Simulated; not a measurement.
## Optical spectrum of RbBr, level by level

How far do the settings move the optical read-outs of RbBr? The cell comes from an older database entry, whose edges can differ from later determinations, mostly by under a per cent.

Method: DFT, PBE, plane-wave PAW, default files, scalar-relativistic, independent-particle optical response without local fields.

The database entry behind the starting cell differs from later determinations by our own check (about 0.5 % short), so it need not match the best structure at ambient conditions.

## Step 1: The starting structure

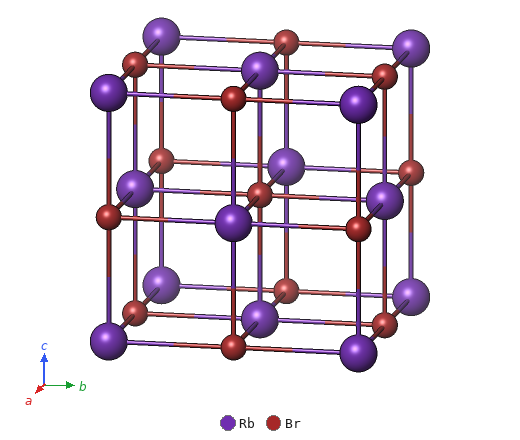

Start, viewed slightly off an axis; rubidium purple, bromine red. This picture shows the conventional cell, with its axes. Some periodic images of atoms are drawn too.

## Step 2: Spectrum

The spectrum is a sum over vertical transitions between filled and empty bands at the fixed density, so many empty bands are needed.

Input file input.yaml:

```yaml
crystal:
  lattice:
    - [0.0, 3.427, 3.427]
    - [3.427, 0.0, 3.427]
    - [3.427, 3.427, 0.0]
  atoms:
    - { symbol: Rb, position: [0.0, 0.0, 0.0] }
    - { symbol: Br, position: [0.5, 0.5, 0.5] }
kpoints:
  mp_grid: { grid: [6, 6, 6] }
scf:
  occupations: { method: fixed }
hamiltonian:
  xc: pbe
  pseudopotentials: { kind: paw }
output:
  optics:
    e_range: [0, 20]
    de: 0.05
    sigma: 0.1
    nscf_kmesh: { grid: [8, 8, 8] }
    bands: auto
```

The run is started by

```bash
$ dft run input.yaml --threads 2 --pin off --max-ram 5120MiB --backend cpu --events-out ev --progress --plain --runs-dir out
```

Numbers of over 12 decimals in the logs are rounded to 6 here.

Output:

```text
[...]
Crystal: 2 atoms, lattice volume = 80.496 Å³
Basis set: ecut = 420 eV, 1591 PW (Γ)
Bands: 12, of which v1, the nominal top of the filled ones, is band 8 counted from 1 (7 counted from 0)
[...]
Space group: Fm-3m (ITA 225), of the structure as read, at distance tolerance 4.3e-5 Å
k-points: 16 of 216
[...]
preconditioner: auto → none  [insulator: Δε(μ)=4.357 eV  Ē_g=13.347 eV  n_scr=14 (ndim 8)  ℏωp=15.5 eV  f_vac=0.082  ε∞_Penn≈2.3]
[...]
SCF 1 converged in 7 iterations: F = -6054.053396 eV  dr2 = 6.75e-13
[...]
SCF converged after 7 iterations
Free energy (F): -6054.053396 eV
[...]
Fermi energy:    1.219748 eV
[...]
(head of the table of spectra)
# eps_inf(xx yy zz) = 2.818810 2.818810 2.818810
# eps_inf_bands = all
# eps_inf_summed_bands(xx yy zz) = 2.814084 2.814084 2.814084
# eps_inf_completed(xx yy zz) = 2.818810 2.818810 2.818810
# k_sum = mesh_cells
# eps2_relative_error = 0.0008
# eps_inf_relative_error = 0.0038
# f_sum_n_eff(xx yy zz) = 15.043698 15.043698 15.043698 of n_electrons = 16.000000
# f_sum_n_eff_momentum_only(xx yy zz) = 15.501228 15.501228 15.501228
# n_bands = 46
# n_bands_set_by = photon_energy
# valid_up_to_ev = 30.736535
# evaluated_top_ev = 60.100000
# all_electron_strengths = true
# band_completion = completed
# lanczos_steps = 6
# wanted_up_to_ev = 22.000000
# change_inside_cells = 0.0000 (estimated)
```

Elapsed: 14 s, on 2 threads of Arm Neoverse V2, shared host; peak memory 0.63 GiB; 28 s of CPU time.

This step gave:

| Property | Result |
| --- | --- |
| electronic dielectric constant ε∞, mean over x, y and z (by symmetry where fewer were run) | 2.819 |
| absorption onset, first axis (α over 10⁴ cm⁻¹, or the direct gap if that lies higher) | 4.365 eV |
| main peak of Im epsilon, first axis | 7.194 eV |
| least direct gap on the mesh | 4.365 eV |
| bands summed | 46 |
| spectra valid up to | 30.74 eV |
| program's estimate of the k-sum error in Im epsilon | 0.08 % |
| electrons in the f-sum | 15.04 |

The Im ε, any direction has structure finer than the step of the table below, so its rows give means over 1 eV, whole bins alone (the curve runs from 0 to 20 eV). Peaks (eV: height): 7.2: 5.18, 9.2: 4.92, 14.4: 2.67, 17.6: 2.73, 19.6: 2.55.

Im ε, any direction against photon energy; means over each step:

| photon energy (eV) | Im ε, any direction |
| --- | --- |
| 3 | 0 |
| 4 | 0.0300 |
| 5 | 0.602 |
| 6 | 1.77 |
| 7 | 3.69 |
| 8 | 1.91 |
| 9 | 3.90 |
| 10 | 2.56 |
| 11 | 0.898 |
| 12 | 0.925 |
| 13 | 0.644 |
| 14 | 1.42 |
| 15 | 2.04 |
| 16 | 1.22 |
| 17 | 1.53 |
| 18 | 2.07 |
| 19 | 1.18 |

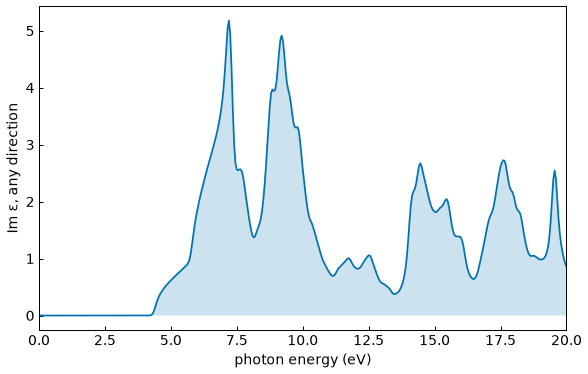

Im ε, any direction, plotted against photon energy.

## Step 3: Norm-conserving files

Against step 2, at the same geometry, the potentials and the cutoff change.

Another family of potentials for the same physics.

This step: DFT, PBE, plane waves, norm-conserving files, scalar-relativistic, independent-particle optical response without local fields.

input.yaml: that of step 2 with these lines changed.

```diff
@@ -14,3 +14,3 @@
   xc: pbe
-  pseudopotentials: { kind: paw }
+  pseudopotentials: { kind: nc }
 output:
```

The cutoff isn't typed and follows the default for these files.

Output:

```text
[...]
Crystal: 2 atoms, lattice volume = 80.496 Å³
Basis set: ecut = 630 eV, 2891 PW (Γ)
Bands: 12, of which v1, the nominal top of the filled ones, is band 8 counted from 1 (7 counted from 0)
[...]
k-points: 16 of 216
[...]
SCF 1 converged in 7 iterations: F = -1271.060505 eV  dr2 = 2.90e-8
[...]
SCF converged after 7 iterations
Free energy (F): -1271.060505 eV
[...]
Fermi energy:    1.268397 eV
[...]
(head of the table of spectra)
# eps_inf(xx yy zz) = 2.831265 2.831265 2.831265
# eps_inf_bands = all
# eps_inf_summed_bands(xx yy zz) = 2.826603 2.826603 2.826603
# eps_inf_completed(xx yy zz) = 2.831265 2.831265 2.831265
# k_sum = mesh_cells
# eps2_relative_error = 0.0009
# eps_inf_relative_error = 0.0038
# f_sum_n_eff(xx yy zz) = 15.265428 15.265428 15.265428 of n_electrons = 16.000000
# f_sum_n_eff_momentum_only(xx yy zz) = 14.767185 14.767185 14.767185
# n_bands = 46
# n_bands_set_by = photon_energy
# valid_up_to_ev = 30.687775
# evaluated_top_ev = 60.000000
# band_completion = completed
# lanczos_steps = 7
# wanted_up_to_ev = 22.000000
# change_inside_cells = 0.0000 (estimated)
```

Run time: 14 s. Hardware: 2 threads; peak memory 0.63 GiB; 27 s of CPU time.

Numbers from this step:

```
electronic dielectric constant ε∞, mean over x, y and z (by symmetry where fewer were run) : 2.831
absorption onset, first axis (α over 10⁴ cm⁻¹, or the direct gap if that lies higher)      : 4.364 eV
least direct gap on the mesh                                                               : 4.364 eV
spectra valid up to                                                                        : 30.69 eV
program's estimate of the k-sum error in Im epsilon                                        : 0.09 %
electrons in the f-sum                                                                     : 15.27
```

The Im ε has structure finer than the step of the table below, so its rows give means over 1 eV, whole bins alone (the curve runs from 0 to 20 eV). Peaks (eV: height): base run 7.2: 5.18, 9.2: 4.92, 14.4: 2.67, 17.6: 2.73, 19.6: 2.55; norm-conserving files 7.2: 5.18, 9.2: 4.94, 14.4: 2.70, 17.6: 2.77, 19.6: 2.59.

The runs together. The Im ε by photon energy; means over each step:

| photon energy (eV) | base run | norm-conserving files |
| --- | --- | --- |
| 3 | 0 | 0 |
| 4 | 0.0300 | 0.0300 |
| 5 | 0.602 | 0.601 |
| 6 | 1.77 | 1.77 |
| 7 | 3.69 | 3.69 |
| 8 | 1.91 | 1.92 |
| 9 | 3.90 | 3.92 |
| 10 | 2.56 | 2.58 |
| 11 | 0.898 | 0.907 |
| 12 | 0.925 | 0.936 |
| 13 | 0.644 | 0.652 |
| 14 | 1.42 | 1.44 |
| 15 | 2.04 | 2.06 |
| 16 | 1.22 | 1.24 |
| 17 | 1.53 | 1.54 |
| 18 | 2.07 | 2.11 |
| 19 | 1.18 | 1.20 |

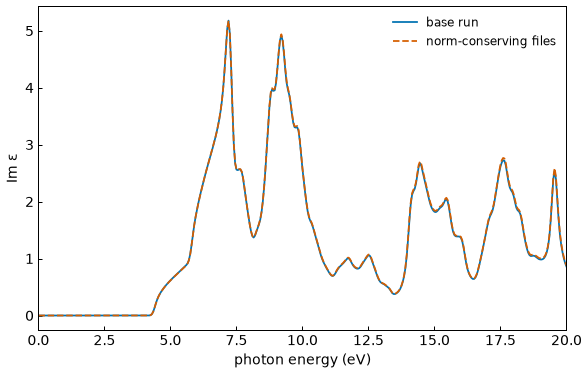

Im ε, plotted against photon energy.

ε∞ goes from 2.82 to 2.83, the least direct gap stays at 4.36 eV, the onset stays at 4.36 eV and the main peak stays at 7.19 eV, at about the same cost.

## Step 4: All-electron LAPW

The same functional with all electrons and no frozen core.

This step: DFT, PBE, all-electron LAPW, scalar-relativistic, independent-particle optical response without local fields.

input.yaml, the sections that differ from step 3:

```yaml
hamiltonian:
  xc: pbe
  pseudopotentials: { kind: all_electron, lapw: {} }
output:
  optics:
    e_range: [0, 20]
    de: 0.05
    sigma: 0.1
    nscf_kmesh: { grid: [10, 10, 10] }
    bands: { spectra_wanted_up_to: 20 }
# crystal, kpoints, scf: as in step 3
```

Output:

```text
[...]
Crystal: 2 atoms, lattice volume = 80.496 Å³
Basis set: ecut = 139.470152 eV, 307 PW (Γ), exchange–correlation at level 2
Bands: 30, of which v1, the nominal top of the filled ones, is band 25 counted from 1 (24 counted from 0)
[...]
k-points: 16 of 216
[...]
SCF 1 converged in 9 iterations: F = -152051.290525 eV  dr2 = 1.84e-12
[...]
SCF converged after 9 iterations
Free energy (F): -152051.290525 eV
[...]
Fermi energy:    2.681385 eV
[...]
(head of the table of spectra)
# eps_inf(xx yy zz) = 2.816481 2.816481 2.816481
# eps_inf_bands = summed_not_served
# eps_inf_summed_bands(xx yy zz) = 2.816481 2.816481 2.816481
# eps_inf_relative_error = 0.0022
# f_sum_n_eff(xx yy zz) = 16.465523 16.465523 16.465523 of n_electrons = 50.000000
# n_bands = 71
# n_bands_set_by = photon_energy
# valid_up_to_ev = 34.897432
# evaluated_top_ev = 268.750000
```

Run time: 25 s. Hardware: 2 threads; peak memory 0.34 GiB; 49 s of CPU time.

Read-outs, printed or worked out from the files:

- electronic dielectric constant ε∞, mean over x, y and z (by symmetry where fewer were run): 2.816
- least direct gap on the mesh: 4.365 eV
- bands summed: 71
- spectra valid up to: 34.90 eV
- electrons in the f-sum: 16.47

The sum runs over mesh points 0.16 Å⁻¹ apart with no interpolation, so peaks are partly noise of the mesh and static values carry its error.

The Im ε has structure finer than the step of the table below, so its rows give means over 1 eV, whole bins alone (the curve runs from 0 to 20 eV). Peaks (eV: height): base run 7.2: 5.18, 9.2: 4.92, 14.4: 2.67, 17.6: 2.73, 19.6: 2.55; all-electron LAPW 6.5: 4.50, 7.0: 5.47, 9.2: 5.06, 9.5: 4.79, 14.3: 2.70, 17.6: 2.98, 19.6: 2.71.

The runs together. Table of Im ε by photon energy; means over each step:

```
photon energy (eV)  base run  all-electron LAPW
                 3         0                  0
                 4    0.0300             0.0194
                 5     0.602              0.626
                 6      1.77               1.73
                 7      3.69               3.74
                 8      1.91               1.87
                 9      3.90               3.93
                10      2.56               2.52
                11     0.898              0.917
                12     0.925              0.898
                13     0.644              0.660
                14      1.42               1.44
                15      2.04               2.02
                16      1.22               1.24
                17      1.53               1.49
                18      2.07               2.11
                19      1.18               1.16
```

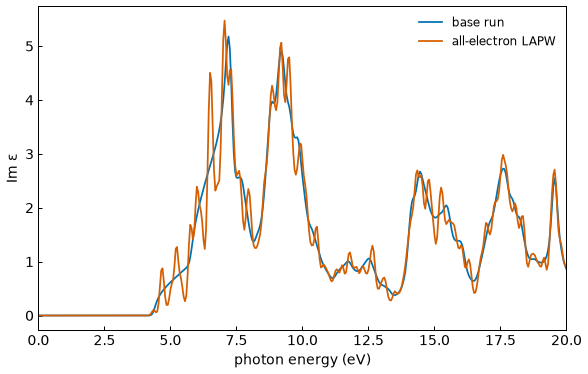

Im ε against photon energy.

ε∞ stays at 2.82 and the least direct gap hardly moves (4.365 to 4.365 eV), at 1.7 times the base run's time. This run lacks the estimate for the higher bands; the summed bands alone gave 2.81 in the other. Part of this change is the error of a sum at mesh points without interpolation, not the method.

## Step 5: Settings drawn wide

The geometry of step 2 again, with the occupations, the smearing width and the density grid changed.

A run with unusual but legal settings.

This step: DFT, PBE, plane-wave PAW, default files, scalar-relativistic, independent-particle optical response without local fields.

input.yaml, the sections that differ from step 4:

```yaml
scf:
  occupations: { method: gaussian, width: 0.15 }
hamiltonian:
  xc: pbe
  pseudopotentials: { kind: paw }
output:
  optics:
    e_range: [0, 20]
    de: 0.05
    sigma: 0.1
    nscf_kmesh: { grid: [8, 8, 8] }
    bands: auto
basis:
  ecutrho_ratio: 6
# crystal, kpoints: as in step 4
```

Output:

```text
[...]
Crystal: 2 atoms, lattice volume = 80.496 Å³
Basis set: ecut = 420 eV, 1591 PW (Γ)
Bands: 12, of which v1, the nominal top of the filled ones, is band 8 counted from 1 (7 counted from 0)
[...]
k-points: 16 of 216
[...]
SCF 1 converged in 10 iterations: F = -6054.053350 eV  dr2 = 1.50e-14
[...]
SCF converged after 10 iterations
Free energy (F): -6054.053350 eV
[...]
Fermi energy:    3.404942 eV
[...]
(head of the table of spectra)
# eps_inf(xx yy zz) = 2.818797 2.818797 2.818797
# eps_inf_bands = all
# eps_inf_summed_bands(xx yy zz) = 2.814070 2.814070 2.814070
# eps_inf_completed(xx yy zz) = 2.818797 2.818797 2.818797
# k_sum = mesh_cells
# eps2_relative_error = 0.0008
# eps_inf_relative_error = 0.0038
# f_sum_n_eff(xx yy zz) = 15.043700 15.043700 15.043700 of n_electrons = 16.000000
# f_sum_n_eff_momentum_only(xx yy zz) = 15.501231 15.501231 15.501231
# n_bands = 46
# n_bands_set_by = photon_energy
# valid_up_to_ev = 30.736629
# evaluated_top_ev = 60.100000
# all_electron_strengths = true
# band_completion = completed
# lanczos_steps = 6
# wanted_up_to_ev = 22.000000
# change_inside_cells = 0.0000 (estimated)
```

Wall time 15 s (2 threads); peak memory 0.64 GiB.

This step gave:

| Item | Value |
| --- | --- |
| electronic dielectric constant ε∞, mean over x, y and z (by symmetry where fewer were run) | 2.819 |
| absorption onset, first axis (α over 10⁴ cm⁻¹, or the direct gap if that lies higher) | 4.365 eV |
| bands summed | 46 |
| spectra valid up to | 30.74 eV |
| program's estimate of the k-sum error in Im epsilon | 0.08 % |
| electrons in the f-sum | 15.04 |

The Im ε has structure finer than the step of the table below, so its rows give means over 1 eV, whole bins alone (the curve runs from 0 to 20 eV). Peaks (eV: height): base run 7.2: 5.18, 9.2: 4.92, 14.4: 2.67, 17.6: 2.73, 19.6: 2.55; settings drawn wide 7.2: 5.18, 9.2: 4.92, 14.4: 2.67, 17.6: 2.73, 19.6: 2.55.

The runs together. Table of Im ε by photon energy; means over each step:

| photon energy (eV) | base run | settings drawn wide |
| --- | --- | --- |
| 3 | 0 | 0 |
| 4 | 0.0300 | 0.0299 |
| 5 | 0.602 | 0.602 |
| 6 | 1.77 | 1.77 |
| 7 | 3.69 | 3.69 |
| 8 | 1.91 | 1.91 |
| 9 | 3.90 | 3.90 |
| 10 | 2.56 | 2.56 |
| 11 | 0.898 | 0.898 |
| 12 | 0.925 | 0.925 |
| 13 | 0.644 | 0.644 |
| 14 | 1.42 | 1.42 |
| 15 | 2.04 | 2.04 |
| 16 | 1.22 | 1.22 |
| 17 | 1.53 | 1.53 |
| 18 | 2.07 | 2.07 |
| 19 | 1.18 | 1.18 |

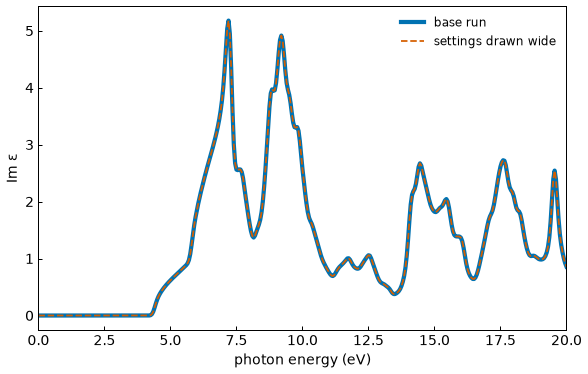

Im ε against photon energy.

ε∞ stays at 2.82, the least direct gap stays at 4.36 eV, the onset stays at 4.36 eV and the main peak stays at 7.19 eV, at about the same cost.

## Step 6: Settings drawn wide

A setting or two is moved away from the usual value to see whether the spectrum cares.

input.yaml, the sections that differ from step 5:

```yaml
kpoints:
  mp_grid: { grid: [6, 6, 6], shift: [0.5, 0.5, 0.5] }
scf:
  occupations: { method: fixed }
# crystal, hamiltonian, output: as in step 5
# basis: removed
```

Output:

```text
[...]
Crystal: 2 atoms, lattice volume = 80.496 Å³
Basis set: ecut = 420 eV, 1591 PW (Γ)
Bands: 12, of which v1, the nominal top of the filled ones, is band 8 counted from 1 (7 counted from 0)
[...]
k-points: 28 of 216
[...]
SCF 1 converged in 6 iterations: F = -6054.053398 eV  dr2 = 1.87e-12
[...]
SCF converged after 6 iterations
Free energy (F): -6054.053398 eV
[...]
Fermi energy:    1.194001 eV
[...]
(head of the table of spectra)
# eps_inf(xx yy zz) = 2.818808 2.818808 2.818808
# eps_inf_bands = all
# eps_inf_summed_bands(xx yy zz) = 2.814082 2.814082 2.814082
# eps_inf_completed(xx yy zz) = 2.818808 2.818808 2.818808
# k_sum = mesh_cells
# eps2_relative_error = 0.0008
# eps_inf_relative_error = 0.0038
# f_sum_n_eff(xx yy zz) = 15.043693 15.043693 15.043693 of n_electrons = 16.000000
# f_sum_n_eff_momentum_only(xx yy zz) = 15.501209 15.501209 15.501209
# n_bands = 46
# n_bands_set_by = photon_energy
# valid_up_to_ev = 30.736509
# evaluated_top_ev = 60.100000
# all_electron_strengths = true
# band_completion = completed
# lanczos_steps = 6
# wanted_up_to_ev = 22.000000
# change_inside_cells = 0.0000 (estimated)
```

Elapsed: 34 s, on 2 threads; peak memory 0.82 GiB.

The Im ε has structure finer than the step of the table below, so its rows give means over 1 eV, whole bins alone (the curve runs from 0 to 20 eV). Peaks (eV: height): base run 7.2: 5.18, 9.2: 4.92, 14.4: 2.67, 17.6: 2.73, 19.6: 2.55; settings drawn wide 7.2: 5.18, 9.2: 4.92, 14.4: 2.67, 17.6: 2.73, 19.6: 2.55.

The runs together. Table of Im ε by photon energy; means over each step:

```csv
photon energy (eV),base run,settings drawn wide
3,0,0
4,0.0300,0.0300
5,0.602,0.602
6,1.77,1.77
7,3.69,3.69
8,1.91,1.91
9,3.90,3.90
10,2.56,2.56
11,0.898,0.898
12,0.925,0.925
13,0.644,0.644
14,1.42,1.42
15,2.04,2.04
16,1.22,1.22
17,1.53,1.53
18,2.07,2.07
19,1.18,1.18
```

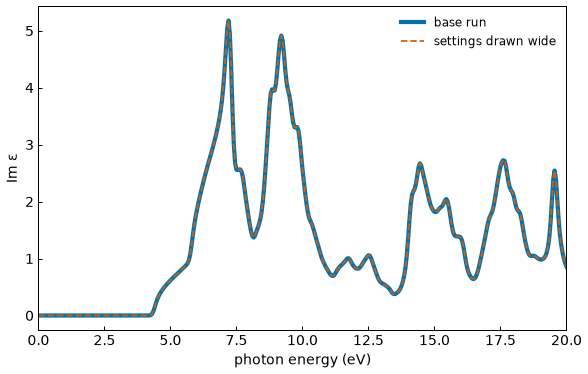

Im ε, plotted against photon energy.

ε∞ stays at 2.82, the least direct gap stays at 4.36 eV, the onset stays at 4.36 eV and the main peak stays at 7.19 eV, at 2.4 times the base run's time.

## Step 7: Cost and result

Times are for 2 threads of Arm Neoverse V2, shared host. Results by setting:

```
no.                                  run  electronic dielectric constant ε∞, mean over x, y and z (by symmetry where fewer were run)  least direct gap on the mesh (eV)  time  memory (GiB)
  1                             spectrum                                                                                       2.819                              4.365  14 s          0.63
  2                norm-conserving files                                                                                       2.831                              4.364  14 s          0.63
  3  all-electron LAPW (k not converged)                                                                                       2.816                              4.365  25 s          0.34
  4                  settings drawn wide                                                                                       2.819                              4.365  15 s          0.64
  5                  settings drawn wide                                                                                       2.819                              4.365  34 s          0.82
```

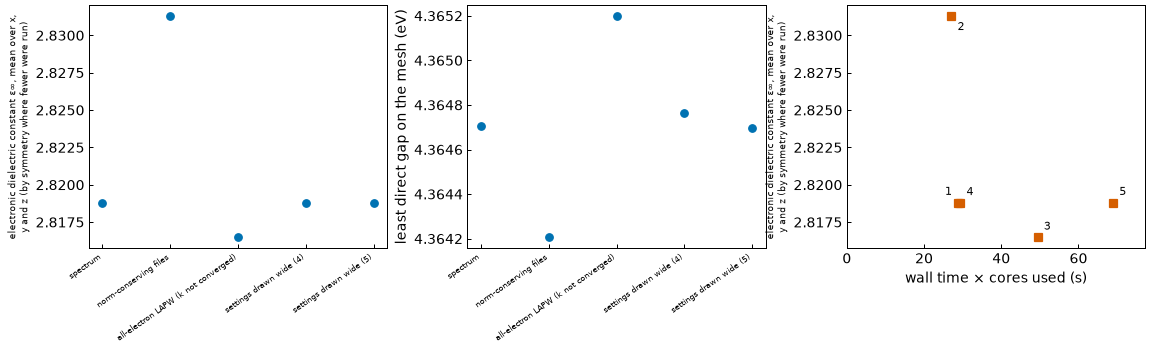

The series as plots; the last panel sets the first result against cost, with the runs numbered as in the table.

## Step 8: Summary of results

```json
{"electronic dielectric constant ε∞, mean over x, y and z (by symmetry where fewer were run) (independent particles)": "2.82", "absorption onset, first axis (α over 10⁴ cm⁻¹, or the direct gap if that lies higher)": "4.36 eV", "main peak of Im epsilon, first axis": "7.19 eV"}
```

What this shows: ε∞ changes by under 1 % in “norm-conserving files”, “all-electron LAPW”, “settings drawn wide” and “settings drawn wide”. Absorption passes 10⁴ cm⁻¹ from the direct gap on, 4.36 eV, in the ultraviolet, so the visible is passed. Excitons and phonon-assisted transitions are missing, and so are local fields; PBE gaps are as a rule too small, which pulls the onset down and ε∞ up. In the base run ε includes the program's bounded estimate of what the bands above those summed add.

[Logs are printed without paths, hosts, clocks, repeated set-up lines and the standing remarks that a program may print on its own settings, such as how far it seeks lower states.]

[Hosts, paths, dates, database ids (printed as entryN), source tags and the programs' standing remarks are cut or masked in the printed files.]
